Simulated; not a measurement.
**MgO (Periclase) (100): surface energy and levels**

The task, for MgO (Periclase): compute energy, relaxation and work function or band edges of the (100) face.

The COD entry's cell or inner coordinates are ideal or old and differ from later refinements, so a difference from it is no clean test against experiment.

Program: an electronic-structure code. Level of theory: DFT LDA, scalar-relativistic, plane waves, PAW. These are calculated values, not measurements.

1 further run of the same task is left out (set aside as unsound or not needed).

### Step 1. Starting point

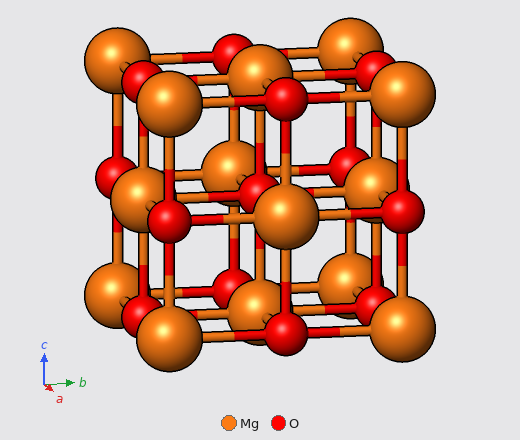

Start, viewed slightly off an axis; magnesium orange, oxygen red. Atoms on the faces are drawn again on the opposite ones. The cell drawn here is the conventional one.

As a file:

```cif
data_structure
_symmetry_space_group_name_H-M 'Fm-3m'
_symmetry_Int_Tables_number 225
_cell_length_a 4.1592
_cell_length_b 4.1592
_cell_length_c 4.1592
_cell_angle_alpha 90.000
_cell_angle_beta 90.000
_cell_angle_gamma 90.000
_cell_volume 71.95
loop_
_atom_site_label
_atom_site_type_symbol
_atom_site_symmetry_multiplicity
_atom_site_Wyckoff_symbol
_atom_site_fract_x
_atom_site_fract_y
_atom_site_fract_z
_atom_site_occupancy
Mg1 Mg 4 a 0.00000 0.00000 0.00000 1
O1 O 4 b 0.50000 0.00000 0.00000 1
```

It is the result of an earlier relaxation at this level (volume 8.99 Å³/atom; gap on the mesh: 5.03 eV).

### Step 2. The bulk's band edges

Contents of input.yaml:

```yaml
crystal:
  lattice:
    - [0.0, 2.079605848, 2.079605848]
    - [2.079605848, 0.0, 2.079605848]
    - [2.079605848, 2.079605848, 0.0]
  atoms:
    - { symbol: Mg, position: [0.0, 0.0, 0.0] }
    - { symbol: O, position: [0.5, 0.5, 0.5] }
basis:
  ecutwfc: 420
kpoints:
  mp_grid: { grid: [10, 10, 10] }
  band_path: { path: [VBM, CBM], npoints: 2 }
hamiltonian:
  xc: lda
scf:
  occupations: { method: gaussian, width: 0.02 }
output:
  forces: true
  stress: true
  eigenvalues: true
```

Launch:

```bash
$ dft run input.yaml --threads 1 --pin off --max-ram 2560MiB --backend cpu --events-out ev --progress --plain --runs-dir out
```

Log, shortened:

```text
[...]
SCF converged after 6 iterations
Free energy (F): -2460.065503 eV
[...]
E sigma→0 (E₀):  -2460.065503 eV
Fermi energy:    10.757503 eV
[...]
--- Forces (eV/Å), atoms counted from 1 ---
  atom   1  Mg    -0.00000000     0.00000000     0.00000000
  atom   2  O      0.00000000    -0.00000000     0.00000000
[...]
--- Stress (GPa, compression-positive) ---
       -0.015060       0.000000       0.000000
        0.000000      -0.015060       0.000000
        0.000000       0.000000      -0.015060
  P = ⅓ Tr σ = -0.0151 GPa (-0.151 kbar)
--- Band table (eV; the first three rows and the last of 47) ---
  k-point 0: bands = ["-63.1141", "-30.5086", "-30.5086", "-30.5086", "-8.9622", "8.2403", "8.2403", "8.2403", "13.2746", "23.9940", "23.9940", "23.9940"]
[...]
```

It took 2.3 s on 1 thread of Arm Neoverse N1, shared host; peak memory 0.24 GiB.

This run fixes the bulk's energy and where its band edges lie against its mean electrostatic potential. Its energy with the smearing taken to zero: -1230.0328 eV/atom.

### Step 3. Cutting the (100) slab

Miller indices refer to the conventional cell of the relaxed bulk, Fm-3m (No. 225): a = 4.159 Å, b = 4.159 Å, c = 4.159 Å, α = 90.00°, β = 90.00°, γ = 90.00°.

Cut from the relaxed bulk: a (100) slab, 12.5 Å thick as cut, with 15 Å of vacuum; its outer planes are MgO (top) and MgO (bottom).

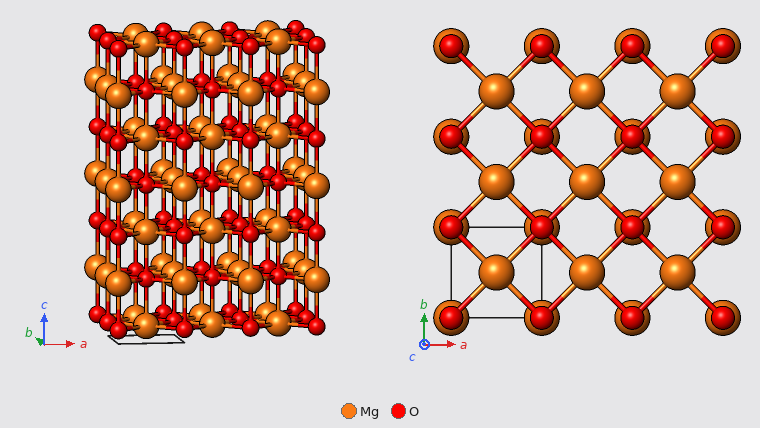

The slab as cut, seen from the side (left, normal up) and from above (right); magnesium orange, oxygen red. 3×3 surface cells are drawn (two deep in side views), with atoms on the cell's edges repeated; the outline under the slab is one cell, and the vacuum is left out.

### Step 4. Single point on the unrelaxed (100) slab

A dipole layer in the vacuum cancels the field that periodic copies would set up if the slab's two faces differ.

Contents of input.yaml:

```yaml
crystal:
  lattice:
    - [2.9410067947, 0.0, 0.0]
    - [0.0, 2.9410067947, 0.0]
    - [0.0, 0.0, 27.4776350882]
  atoms:
    - { symbol: Mg, position: [0.5, 0.5, 0.272949254] }
    - { symbol: O, position: [0.0, 0.0, 0.272949254] }
    - { symbol: Mg, position: [0.0, 0.0, 0.348632836] }
    - { symbol: O, position: [0.5, 0.5, 0.348632836] }
    - { symbol: Mg, position: [0.5, 0.5, 0.424316418] }
    - { symbol: O, position: [0.0, 0.0, 0.424316418] }
    - { symbol: Mg, position: [0.0, 0.0, 0.5] }
    - { symbol: O, position: [0.5, 0.5, 0.5] }
    - { symbol: Mg, position: [0.5, 0.5, 0.575683582] }
    - { symbol: O, position: [0.0, 0.0, 0.575683582] }
    - { symbol: Mg, position: [0.0, 0.0, 0.651367164] }
    - { symbol: O, position: [0.5, 0.5, 0.651367164] }
    - { symbol: Mg, position: [0.5, 0.5, 0.727050746] }
    - { symbol: O, position: [0.0, 0.0, 0.727050746] }
basis:
  ecutwfc: 420
kpoints:
  mp_grid: { grid: [9, 9, 1] }
hamiltonian:
  xc: lda
scf:
  occupations: { method: gaussian, width: 0.05 }
output:
  forces: true
  stress: true
  eigenvalues: true
  write_density: true
  write_potential: true
  elf: true
  volumetric_format: npy
efield:
  axis: 3
  dipole_correction: true
```

Launch:

```bash
$ dft run input.yaml --threads 1 --pin off --max-ram 2560MiB --backend cpu --events-out ev --progress --plain --runs-dir out
```

Log:

```text
Warning: RAYON_NUM_THREADS=1 ignored (pool sized by the plan → 1); use --threads N
Engine: dft, aarch64-unknown-linux-gnu
Pseudopotentials: kind: paw
Pseudopotential: Mg, paw, valence charge 10, recommended cutoff 420 eV (normal), Mg.paw
Pseudopotential: O, paw, valence charge 6, recommended cutoff 420 eV (normal), O.paw
Functional definition: SPW92
  exchange = slater_x
  correlation = pw_c
Crystal: 14 atoms, lattice volume = 237.668 Å³
Basis set: ecut = 420 eV, 4543 PW (Γ)
Bands: 70, of which v1, the nominal top of the filled ones, is band 56 counted from 1 (55 counted from 0)
Symmetry: 8 space group operations
k-points: 15 of 81
Non-local potential: Mg, projectors of the file, l = 0: 3, l = 1: 2, l = 2: 1
Non-local potential: O, projectors of the file, l = 0: 2, l = 1: 2, l = 2: 1
PAW form: soft (Blöchl's): semilocal exchange-correlation on the pseudo side does not see the compensation charge
PAW frozen core: Mg, regenerated for the run's functional, and the local potential with it (the file was generated under x = pbe(κ = 0.804, μ = 0.2195149727645171), c = pbe(β = 0.06672455060314922))
PAW frozen core: O, regenerated for the run's functional, and the local potential with it (the file was generated under x = pbe(κ = 0.804, μ = 0.2195149727645171), c = pbe(β = 0.06672455060314922))
PAW one-centre angular grid: Mg, 110 points (default); XC on 64 Gauss nodes
PAW one-centre angular grid: O, 110 points (default); XC on 64 Gauss nodes
Initial density: superposition of atomic densities (neutral atoms: chi_scale 0, normalization atom), corrected by the library's trained network
Initial wavefunctions: pseudopotential atomic-orbital guess
Functional: x = slater, c = lda
SCF iter   1: F=—  HF=-17219.314857 eV  |F-HF|=—  |Δ(HF+E_count)|=         —  Δρ=1.30e-2  dr2=3.33e-1  ethr=1.77e-3  p=-0.000 e·Å  D=-2.46e-14 V/Å  ΔV_dip=0.00 eV  dr2_dipole=7.17e-10  V_vac-E_F(+/−)=3.67/3.67 eV  ⟨swp⟩=9.7  Hψ=4993  notcnv=0  defer=37
efield: sawtooth ramp at fractional position 0.9500 (placed from the atoms, in the widest stretch of the axis that holds none; the zero of the levels goes with the place), width 0.1000; the density the first Hamiltonian is built on has a dipole p = -0.000 e·Å; the dipole correction subtracts the counter field D = -2.46e-14 V/Å, which shifts the + side's vacuum level by +0.00 eV against the − side's; the planar-averaged density in the ramp window peaks in size at 6.5e-5 e/Å³
preconditioner: auto → Resta (q_TF=auto, 2.407 Å⁻¹)  ε∞=2.6  [insulator: Δε(μ)=3.578 eV  Ē_g=14.286 eV  σ=0.050 eV  W_gap=1.00  n_scr=56 (ndim 8)  ℏωp=18.0 eV  f_vac=0.445  D(μ)=0.00/eV (n_scr^D=0)  ε∞_Penn≈2.6  vacuum switching on, ρ_ref=1.5e-2 e/Å³]
SCF iter   2: F=—  HF=-17219.199109 eV  |F-HF|=—  |Δ(HF+E_count)|=   1.16e-1  Δρ=4.08e-3  dr2=1.91e-2  ethr=2.98e-4  p=-0.000 e·Å  D=-4.45e-6 V/Å  ΔV_dip=0.00 eV  dr2_dipole=5.54e-11  V_vac-E_F(+/−)=3.67/3.67 eV  ⟨swp⟩=2.9  Hψ=1774  notcnv=0  defer=93
SCF iter   3: F=—  HF=-17219.191318 eV  |F-HF|=—  |Δ(HF+E_count)|=   7.79e-3  Δρ=1.49e-3  dr2=4.55e-3  ethr=1.70e-5  p=-0.000 e·Å  D=-3.03e-6 V/Å  ΔV_dip=0.00 eV  dr2_dipole=4.60e-11  V_vac-E_F(+/−)=3.51/3.51 eV  ⟨swp⟩=3.3  Hψ=2164  notcnv=0  defer=93
SCF iter   4: F=—  HF=-17219.189954 eV  |F-HF|=—  |Δ(HF+E_count)|=   1.36e-3  Δρ=5.18e-4  dr2=3.76e-4  ethr=4.06e-6  p=-0.000 e·Å  D=-7.93e-8 V/Å  ΔV_dip=0.00 eV  dr2_dipole=2.44e-13  V_vac-E_F(+/−)=3.43/3.43 eV  ⟨swp⟩=2.7  Hψ=1814  notcnv=0  defer=93
SCF iter   5: F=—  HF=-17219.189884 eV  |F-HF|=—  |Δ(HF+E_count)|=   7.02e-5  Δρ=2.11e-4  dr2=7.72e-5  ethr=3.36e-7  p=-0.000 e·Å  D=-8.44e-9 V/Å  ΔV_dip=0.00 eV  dr2_dipole=3.53e-13  V_vac-E_F(+/−)=3.41/3.41 eV  ⟨swp⟩=2.1  Hψ=1415  notcnv=0  defer=93
SCF iter   6: F=—  HF=-17219.189867 eV  |F-HF|=—  |Δ(HF+E_count)|=   1.68e-5  Δρ=3.82e-5  dr2=2.48e-6  ethr=6.89e-8  p=0.000 e·Å  D=2.27e-7 V/Å  ΔV_dip=-0.00 eV  dr2_dipole=1.70e-16  V_vac-E_F(+/−)=3.40/3.40 eV  ⟨swp⟩=2.1  Hψ=1392  notcnv=0  defer=93
SCF iter   7: F=—  HF=-17219.189867 eV  |F-HF|=—  |Δ(HF+E_count)|=   3.62e-7  Δρ=1.79e-5  dr2=6.41e-7  ethr=2.21e-9  p=0.000 e·Å  D=3.31e-7 V/Å  ΔV_dip=-0.00 eV  dr2_dipole=8.16e-13  V_vac-E_F(+/−)=3.40/3.40 eV  ⟨swp⟩=3.0  Hψ=1561  notcnv=0  defer=93
SCF iter   8: F=-17219.189867 eV  HF=-17219.189867 eV  |F-HF|=4.17e-8  |Δ(HF+E_count)|=   8.21e-8  Δρ=5.79e-6  dr2=6.65e-8  ethr=8.93e-11  p=0.000 e·Å  D=9.22e-8 V/Å  ΔV_dip=-0.00 eV  dr2_dipole=6.81e-14  V_vac-E_F(+/−)=3.40/3.40 eV  ⟨swp⟩=28.6  Hψ=9857  notcnv=0
SCF 1 converged in 8 iterations: F = -17219.189867 eV  dr2 = 6.65e-8
WARN: The output density's exchange-correlation potential varies sharply where the density is thin. Do not read a vacuum level from v_tot or v_xc, or from such a field of the output density. On a cell that repeats whose density bears no net charge and no dipole along the vacuum's axis use v_es (v_loc + v_h of the components); under efield.dipole_correction with no amplitude use v_es + v_field, which holds any external_charges[].barrier, or the levels of the report's work_function block, which leave it out; under a non-zero efield.amplitude the vacuum is tilted and has no level; on a cell that repeats and bears such a dipole with no correction it is tilted too, and efield.dipole_correction with no amplitude gives each side of its ramp a level where efield: is served; in a cell that repeats whose density bears a net charge (total_charge, or a fill off its count) it is curved and has none; of a slab under crystal.periodic whose density bears no net charge use v_es, which has a level on each side, short of where the two are joined; of another it falls or rises all the way out and has none; of a slab beside external_charges read slab_vacuum_level instead, which it has where they leave it neutral. The grid or the basis barely resolves most such structure, and the values can differ between equally converged runs; as a rule a tighter scf.convergence.dr2_threshold does not remove it. Where the density itself ripples (under the LDA too) a higher basis.ecutwfc lessens it. The files hold the spikes' plane waves up to the density's cutoff. Files: v_tot_of_output_density and the like, and their columns of v_z.tsv (output.write_potential); v_xc_of_output_density and the like, and their columns of v_comp_z.tsv (output.write_potential_components). Measured: with its Gaussian average of σ = 0.25 Å subtracted twice, the exchange-correlation potential is over 0.1 eV at 86 of the grid points where the equally averaged density (valence and model cores) is under 1e-3 e/Å³, and 0.230 eV at the most among them, at an averaged density of 2.4e-5 e/Å³. The input density's (outcome.potential() and, of a run that writes arrays, v_tot and v_xc) is over 0.1 eV, so measured, at 86 points of its own thin density, 0.230 eV at the most. See output.write_potential in the manual, Limitations
SCF converged after 8 iterations
Free energy (F): -17219.189867 eV
Harris-Foulkes:  -17219.189867 eV  (|F-HF|=4.17e-8)
Internal energy: -17219.189867 eV  (E = F + TS)
E sigma→0 (E₀):  -17219.189867 eV
Fermi energy:    3.714407 eV
Dipole field:    D = -0.000000 V/Å  (p = -0.000000 e·Å, saw-weighted, corrected)
Work function:   Φ+ = 3.3955 eV   Φ− = 3.3953 eV
Levels:          The Fermi level and band energies are counted from a zero that moves with the ramp; work functions are not
--- Per-component energies (eV) ---
  E_band       = -2717.121860
  E_kinetic    = 1784.394870
  E_local      = -146240.555107  (includes V_loc(G=0)·N_el)
  E_nonlocal   = 1019.248869
  E_hartree    = 71053.316438
  E_xc         = -725.508908
  E_vxc        = -936.394708  (∫ρ·V_xc dr)
  E_paw        = -2926.027325  (= ΣΔE_a)
  E_vpaw       = -450.445002  (= ΣTr[D̂ρ^β])
  E_aug_tail   = 0.018374  (compensation charges beyond the density's cutoff)
  E_efield     = 0.000000  (sawtooth field / dipole correction)
  E_vefield    = 0.000000  (∫n·V_field dr)
  E_ewald      = 58814.191115
  E_core_change = 1.731806  (= ΣΔE_core)
  E_smearing   = -0.000000  (= −TS)
  E_closure    = -0.000000  (closes the sum)
  Σ components = -17219.189867   (vs F -17219.189867, Δ=0.00e0)
--- Forces (eV/Å), atoms counted from 1 ---
  atom   1  Mg     0.00000000     0.00000000     0.38839997
  atom   2  O     -0.00000000     0.00000000    -0.39800978
  atom   3  Mg     0.00000000     0.00000000     0.00563106
  atom   4  O     -0.00000000     0.00000000     0.00361420
  atom   5  Mg    -0.00000000     0.00000000    -0.00136860
  atom   6  O      0.00000000     0.00000000     0.00265868
  atom   7  Mg    -0.00000000     0.00000000    -0.00000012
  atom   8  O     -0.00000000     0.00000000    -0.00000044
  atom   9  Mg     0.00000000     0.00000000     0.00136823
  atom  10  O     -0.00000000     0.00000000    -0.00265818
  atom  11  Mg    -0.00000000     0.00000000    -0.00563208
  atom  12  O      0.00000000     0.00000000    -0.00361291
  atom  13  Mg    -0.00000000     0.00000000    -0.38840073
  atom  14  O      0.00000000     0.00000000     0.39801092
  max |Σ_I F_I| component: 2.25e-7 eV/Å
--- Stress (GPa, compression-positive) ---
       -2.567254       0.000000       0.000000
        0.000000      -2.567254       0.000000
        0.000000       0.000000       0.024931
  P = ⅓ Tr σ = -1.7032 GPa (-17.032 kbar)
--- Band table (eV; the first three rows and the last of 15) ---
  k-point 0: bands = ["-69.9137", "-69.9137", "-69.3634", "-69.3584", "-69.3528", "-69.3205", "-69.3205", "-37.4191", "-37.4191", "-37.2929", "-37.2929", "-37.2929", "-37.2929", "-36.8400", "-36.8166", "-36.7904", "-36.7904", "-36.7855", "-36.7793", "-36.7793", "-36.7664", "-36.7664", "-36.7563", "-36.7514", "-36.7393", "-36.7393", "-36.7391", "-36.7391", "-15.1356", "-14.9163", "-14.5933", "-14.2224", "-13.8751", "-13.6229", "-13.5065", "-2.1523", "-1.7762", "-1.1914", "-0.4741", "0.2808", "0.6304", "0.6304", "0.7887", "0.7887", "1.0207", "1.0266", "1.0266", "1.3109", "1.3109", "1.5943", "1.5943", "1.6806", "1.8210", "1.8210", "1.9511", "1.9511", "5.4772", "5.5167", "7.1435", "7.6124", "7.7600", "8.8211", "8.8939", "10.2097", "10.3018", "11.0922", "11.4838", "11.5143", "11.6929", "12.1013"]
  k-point 1: bands = ["-69.9133", "-69.9133", "-69.3626", "-69.3579", "-69.3526", "-69.3201", "-69.3201", "-37.4186", "-37.4186", "-37.2993", "-37.2993", "-37.2921", "-37.2921", "-36.8383", "-36.8194", "-36.7963", "-36.7938", "-36.7887", "-36.7783", "-36.7757", "-36.7755", "-36.7661", "-36.7532", "-36.7529", "-36.7451", "-36.7440", "-36.7388", "-36.7386", "-15.0375", "-14.8243", "-14.5118", "-14.1552", "-13.8246", "-13.5879", "-13.4844", "-2.0565", "-1.7498", "-1.2563", "-0.6472", "-0.0392", "0.2648", "0.5329", "0.5448", "0.6700", "0.8218", "0.9525", "1.0442", "1.0488", "1.3187", "1.3862", "1.3967", "1.5860", "1.6901", "1.7972", "1.8576", "1.9151", "5.7507", "5.7681", "7.4226", "7.9673", "8.0438", "9.0309", "9.1401", "10.3433", "10.5115", "11.4273", "11.5460", "11.8711", "11.9668", "12.4796"]
  k-point 2: bands = ["-69.9122", "-69.9122", "-69.3605", "-69.3567", "-69.3524", "-69.3191", "-69.3191", "-37.4172", "-37.4172", "-37.3154", "-37.3154", "-37.2902", "-37.2901", "-36.8361", "-36.8297", "-36.8121", "-36.8057", "-36.7879", "-36.7843", "-36.7782", "-36.7757", "-36.7657", "-36.7599", "-36.7576", "-36.7515", "-36.7508", "-36.7373", "-36.7372", "-14.7636", "-14.5702", "-14.2911", "-13.9800", "-13.7006", "-13.5087", "-13.4434", "-1.8734", "-1.8396", "-1.5672", "-1.1865", "-0.7588", "-0.5737", "-0.1298", "-0.1128", "0.2858", "0.4867", "0.7847", "0.9156", "0.9834", "1.1097", "1.3375", "1.3914", "1.5584", "1.6266", "1.6287", "1.7264", "1.8101", "6.3678", "6.3747", "8.1129", "8.7783", "8.8611", "9.4876", "9.7478", "10.5112", "10.8920", "11.6512", "11.8106", "12.2049", "12.6140", "13.3062"]
  k-point 14: bands = ["-69.9066", "-69.9066", "-69.3508", "-69.3507", "-69.3504", "-69.3136", "-69.3136", "-37.4097", "-37.4097", "-37.3347", "-37.3346", "-37.3343", "-37.3343", "-36.8409", "-36.8408", "-36.8270", "-36.8248", "-36.8103", "-36.8051", "-36.7983", "-36.7936", "-36.7933", "-36.7798", "-36.7788", "-36.7788", "-36.7788", "-36.7567", "-36.7566", "-13.5185", "-13.4761", "-13.4636", "-13.4384", "-13.4381", "-13.1442", "-13.1441", "-2.1299", "-2.1270", "-1.9012", "-1.8699", "-1.5561", "-1.4642", "-1.1250", "-0.9488", "-0.6407", "-0.3861", "-0.1399", "0.1281", "0.2938", "0.3353", "0.3610", "0.4844", "0.5078", "0.5181", "0.5281", "1.1662", "1.1708", "10.1230", "10.1272", "11.2587", "11.4082", "11.7805", "11.8163", "12.2040", "12.4038", "12.4258", "12.5753", "12.8204", "13.0784", "13.0844", "13.2449"]
```

It took 61 s on 1 thread of Arm Neoverse N1, shared host; peak memory 0.45 GiB.

From the log: gap on the mesh 3.53 eV; ionisation potential 5.16 eV; electron affinity 1.63 eV.

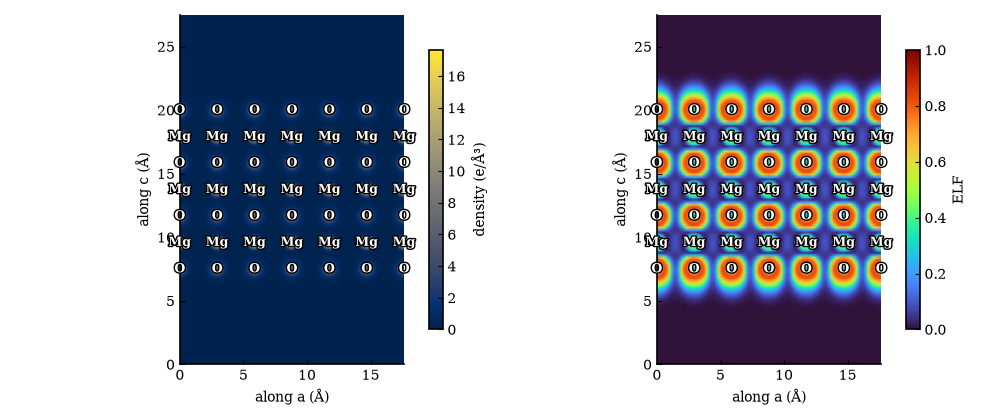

Density (left) and ELF (right) in a lattice plane of the grid's cell (edges 2.94 and 27.48 Å, at 0.000 of the third edge), which holds O and Mg. Only atoms in the plane are labelled; the density scale stops at 17.66 e/Å³. Both are smooth fields of the valence electrons: close to the nuclei they are not physical.

Outside the cores ELF peaks at 0.84 in the shell around O, 0.6 Å from O.

(Part 1 of 2 ends here.)
